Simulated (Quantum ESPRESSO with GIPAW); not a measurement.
# Reading a static ¹⁹F powder pattern: SbOF

SbOF (space group Pnma, No. 62). GIPAW with PBEsol, as programmed for Quantum ESPRESSO, gave the shielding tensors, after the atoms had been relaxed in the given cell. The plot shows what the F site would give in a powder that doesn't spin, from the shielding tensor alone; couplings to other nuclei are left out, and 3.0 ppm of broadening is added. No reference line is used, so all values count from the isotropic shift.

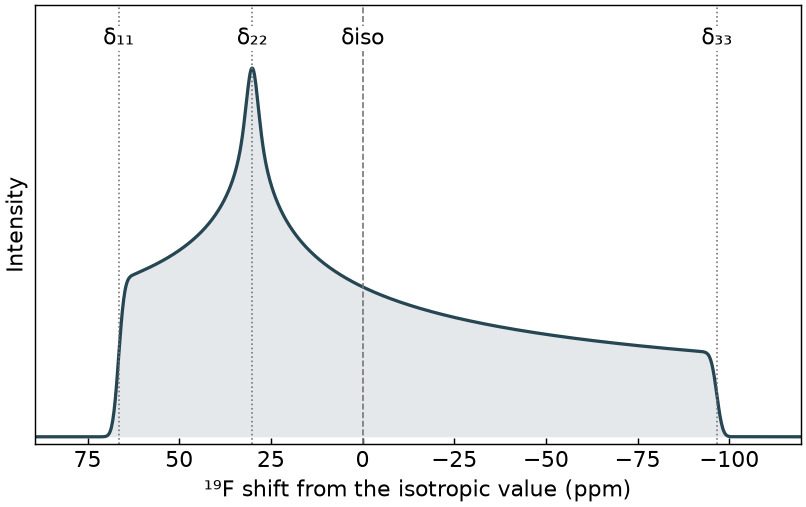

Each F atom has one Sb at 2.00 Å. The pattern's two ends give δ₁₁ = 66.5 ppm and δ₃₃ = −96.6 ppm, its peak δ₂₂ = 30.1 ppm. The span is 163.1 ppm. Fast spinning at the magic angle would gather all this into one line at zero, the mean of the three. No spin–orbit coupling is included, which matters for Sb and for light atoms bound to it.

Values given without a source come from calculations.

Wall times in the study that this comes from, which may hold more runs than are used here (PBEsol, SbOF, 12 atoms, k-mesh 3×7×5, cutoff 55 Ry), all on 4 MPI ranks of Arm Neoverse V2, shared host:

| program | run | wall time |
| --- | --- | --- |
| Quantum ESPRESSO's pw.x | SCF | 2.9 min |
| Quantum ESPRESSO's gipaw.x | NMR shieldings | 22 min |

Each time is that of one step. Some steps read the files of earlier runs, which need not all be listed here.

[This study's Quantum ESPRESSO runs used a patched development version (8.0dev).]
